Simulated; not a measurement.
## KCdF3, mode at q = (0, -0.5, -0.5) of 96.6i cm⁻¹, pattern of space group no. 127: energy from the parent against largest atomic shift, fitted and tested on a withheld row

System: KCdF3, mode at q = (0, -0.5, -0.5) of 96.6i cm⁻¹, pattern of space group no. 127, 2 K, 2 Cd and 6 F in the cell. Cell as run: a = 4.385, b = 6.202, c = 6.202 Å, angles 90.0, 90.0, 90.0°, 10 atoms. From the study “What KCdF3 (Pm-3m) distorts into”.

Method: DFT PBEsol, scalar-relativistic, plane waves, PAW; PAW set soft_1. Settings shared by all rows: cutoff 420 eV. Of the 4 patterns followed to their end from this parent, this one ends 2.80 meV/atom above the lowest, Imma. Another end point lies within 1 meV/atom; how such a difference moves with mesh and cutoff was not tested. Each path keeps the symmetry of its pattern, so a lower phase may lie along a pattern not tried.

The table, with one value held back:

| largest atomic shift (Å) | energy from the parent (meV/atom) |
| --- | --- |
| 0 | 0.00 |
| 0.04 | ? |
| 0.08 | -0.82 |
| 0.14 | -2.44 |
| 0.22 | -5.63 |
| 0.32 | -10.36 |
| 0.45 | -15.08 |
| 0.6 | -12.73 |

What energy from the parent should the row at largest atomic shift = 0.04 Å hold? Fit a suitable law to the other rows.

**Law.** Measured from the parent, where it is zero, the energy is expanded in even powers of the amplitude, as for a mode whose two signs are alike. In symbols, E = c2 u² + c4 u⁴ + c6 u⁶, with energy from the parent in meV/atom.

**Fit.** Least squares on 6 rows gives c2 = -130.087, c4 = 289.537 and c6 = -73.365.

| largest atomic shift (Å) | computed | fit | computed − fit |
| --- | --- | --- | --- |
| 0.08 | -0.82 | -0.821 | 0.001 |
| 0.14 | -2.44 | -2.439 | -0.001 |
| 0.22 | -5.63 | -5.626 | -0.004 |
| 0.32 | -10.36 | -10.364 | 0.004 |
| 0.45 | -15.08 | -15.079 | -0.001 |
| 0.6 | -12.73 | -12.730 | 0.000 |

The quadratic term is negative, so the parent is unstable along this mode; the fit's minimum lies at u = 0.498 Å, 15.6 meV/atom down.

**Prediction.** At largest atomic shift = 0.04 Å the law predicts -0.207 meV/atom. The computed value is -0.21 meV/atom, within one unit of its last digit of the prediction. The row lies between zero, where the law vanishes, and the first fitted row, so this is an interpolation. The miss is of the size of the rounding of the printed values.

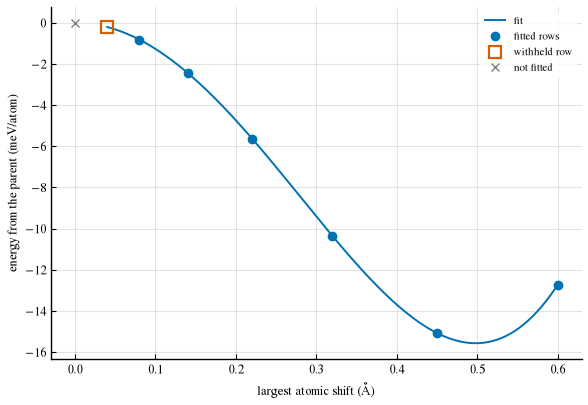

The rows, the fitted law and the withheld row.

Wall times in the study that this comes from, which may hold more runs than are used here (PBEsol, KCdF3, cutoff 420 eV), all on 4 threads of Arm Neoverse V1, shared host:

| run | atoms | k-mesh | q-mesh | runs | wall time |
| --- | --- | --- | --- | --- | --- |
| SCF | 5 | 4×4×4 | – | 1 | 1.3 s |
| cell relaxation | 5 | 6×6×6 | – | 1 | 2.8 s |
| cell relaxation | 5 | 8×8×8 | – | 1 | 4.5 s |
| DFPT phonons and Raman tensors | 5 | 8×8×8 | – | 1 | 3.2 min |
| DFPT phonons | 5 | 8×8×8 | 4×4×4 | 3 | 14 to 15 min each |
| SCF | 5 | 8×8×8 | – | 2 | 1.6 s each |
| SCF | 10 | 6×6×6 | – | 24 | 2.9 to 8.6 s each |
| cell relaxation | 10 | 6×6×6 | – | 6 | 10 to 70 s each |
| DFPT phonons | 10 | 6×6×6 | – | 1 | 9.1 min |
| SCF | 10 | 6×4×4 | – | 8 | 5 to 5.2 s each |

[Hosts, paths, dates, database ids (printed as entryN), source tags and the programs' standing remarks are cut or masked in the printed files.]
